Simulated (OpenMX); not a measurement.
Consider CdIn.

```
CELL_PARAMETERS angstrom
-3.07822 0.01389 0.02252
-1.52707 -2.72785 0.05356
-0.04139 -0.08977 5.85661
ATOMIC_POSITIONS crystal
In 0.66667 0.66667 0.00000
Cd 0.00000 0.00000 0.50000
```

Space group P1; a structure from a database of computed crystals, not necessarily the ambient phase; changed on purpose from its base cell (cell strained at random at fixed volume); computed pressure about −3 GPa in this cell.

All numbers below come from OpenMX 3.8.5, OpenMX Kohn-Sham DFT of a periodic cell, LDA, OpenMX 2013 LDA set.

Question: Predict the valence pseudo-density between the atoms.

Answer: Cd–In (3.39 Å): ρ at the midpoint is about 0.11 e/Å³.

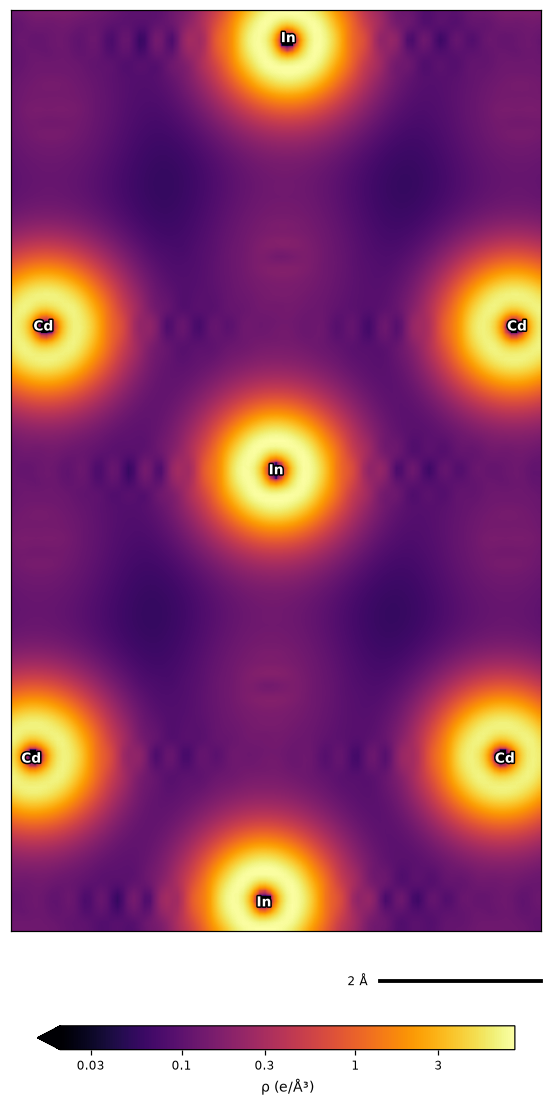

Computed valence pseudo-density on the (11̄0) plane of the conventional cell. 

Core electrons are replaced by pseudopotentials, and the valence fields are smoothed inside the atomic spheres.

Time and hardware: the LDA band structure behind this (2 atoms in its input) needed 2.3 min of wall time on one thread of Arm Neoverse N1. The host was shared with other jobs, which can slow a run.
